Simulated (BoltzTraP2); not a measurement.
# SnSeS: S against the chemical potential

SnSeS (space group P3m1, No. 156), with a = 3.734 Å and c = 6.108 Å. Bands from the unnamed code with PBEsol, interpolated and summed by BoltzTraP2 with a constant relaxation time.

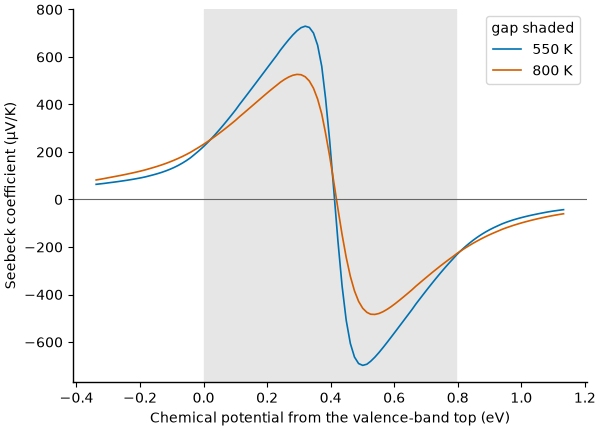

At 550 K S reaches 730 µV/K on the hole side of the gap and −698 µV/K on the electron side. It passes through zero at 0.41 eV, where the parts of holes and electrons cancel, close to the middle of the gap. The rule of Goldsmid and Sharp, E_g ≈ 2e|S|T at the largest |S|, gives 0.80 eV; the gap of these bands is 0.79 eV. PBEsol tends to make gaps too small, and the peaks with them. The bands have no spin–orbit coupling, which in a crystal with Sn shifts and splits the band edges somewhat. Whether SnSeS takes this structure at room conditions isn't tested here.

Values given without a source come from calculations.

Measured cost of this study's runs, whether or not they are used above (PBEsol, SnSeS, 3 atoms), all on 2 threads of Intel Xeon Platinum 8488C (Sapphire Rapids), shared host:

| program | run | k-mesh | cutoff | dense mesh | wall time |
| --- | --- | --- | --- | --- | --- |
| unnamed code | cell relaxation | 9×9×4 | 420 eV | – | 11 s |
| unnamed code | SCF, dense-mesh levels and bands, from a saved state | 9×9×4 | 420 eV | 18×18×10 | 17 s |
| BoltzTraP2 | BoltzTraP2 interpolation and integration | – | – | 18×18×10 | 5.4 s |
